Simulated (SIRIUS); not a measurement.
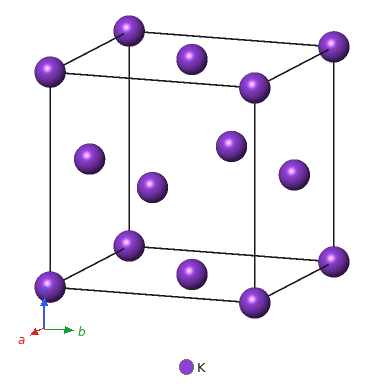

System: K, space group Fm-3m (No. 225). The picture shows the conventional cell.

Starting cell:
```
CELL_PARAMETERS angstrom
0.00000 3.39187 3.39187
3.39187 0.00000 3.39187
3.39187 3.39187 0.00000
ATOMIC_POSITIONS crystal
K 0.00000 0.00000 0.00000
```

Calculation (SIRIUS 7.12.0): all-electron LAPW DFT, no spin polarisation; energies at scaled volumes of the given cell, shape and fractions fixed, counted from the fit's minimum, third-order Birch-Murnaghan fit. Level: PBE.

k mesh 7×7×7; occupations Fermi–Dirac; smearing width 0.05 eV; potentials all electron FP LAPW; program settings basis apw+lo standard, gk cutoff 3.25 1/bohr, pw cutoff 20 1/bohr.

Predict the energy against volume. The volume takes the values 73.36, 74.92, 76.48, 78.05, 79.61, 81.17, 82.73 Å³/atom.

A third-order Birch–Murnaghan fit gives V0 = 73.71 Å³/atom, B0 = 4 GPa and B′ = 5.5. The energy rises from 0.00 meV/atom at volume 73.36 Å³/atom to 10.85 meV/atom at 82.73 Å³/atom.

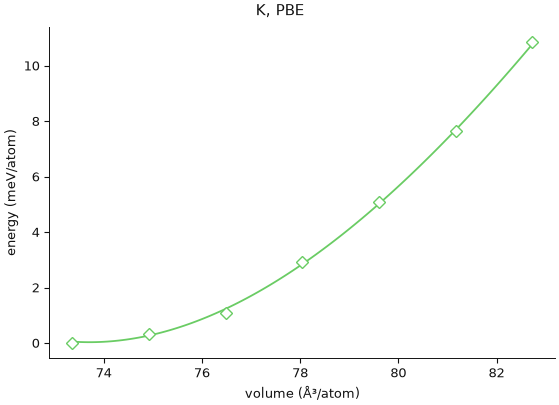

The PBE equation of state behind this took 3.3 min of wall time on one thread of Arm Neoverse V1. The host was shared, so the time is rough.
